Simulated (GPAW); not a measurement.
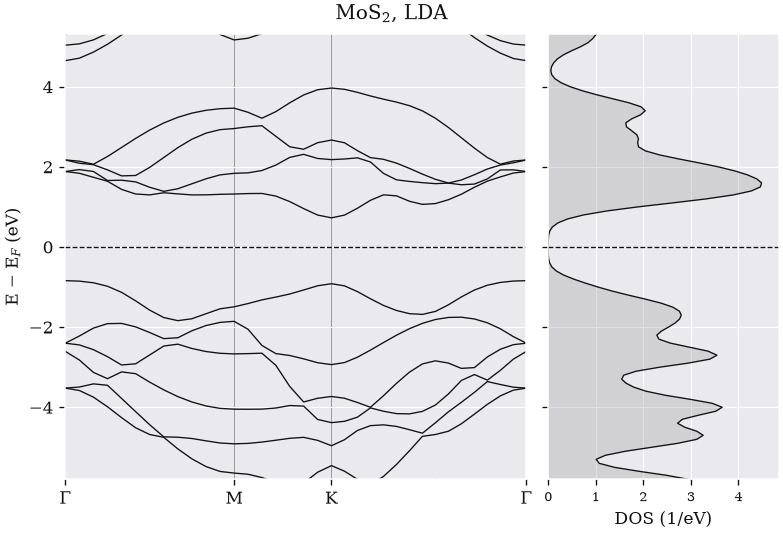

Band structure and density of states. Energies are counted from the Fermi level. The DOS curve is built from the levels of the k mesh with Gaussians 0.55 eV wide, which also blur the band edges; ripples of that width can come from the mesh.

The material is a single 1H layer of MoS₂, 3 atoms in the cell.

Method: LDA, the program's PAW data sets (release 1.2.1) made for this functional, no spin polarisation, no spin-orbit coupling, 8×8×2 k mesh, 600 eV cutoff (GPAW 26.7.0).

Read off the fundamental gap and say whether it is direct.

The material is gapped. The gap along this path is 1.57 eV and indirect, from the valence-band top at Γ to the conduction-band bottom at K; the smallest direct gap is 1.64 eV, at K. At K the top valence band lies only 0.08 eV lower.

What are the direct gaps at M, Γ and K?

The direct gaps are 2.82 eV at M, 2.72 eV at Γ and 1.64 eV at K.

How many bands meet at the valence-band top?

The top valence level at Γ is a single band, not degenerate (spin aside).

How much do the top valence band and the lowest conduction band disperse along the path?

The top valence band spans 1.0 eV and the lowest conduction band 1.2 eV.

Spin-orbit coupling is left out, which matters for Mo. The measured monolayer has a direct gap at K; the cell width and spin-orbit coupling decide how near Γ comes to the top. LDA, GGA and most meta-GGA functionals understate gaps.

Timing: the LDA band structure behind this (3 atoms in its input) took 4.1 min of wall time on one thread of Arm Neoverse V1. The host was shared with other jobs, which can slow a run.
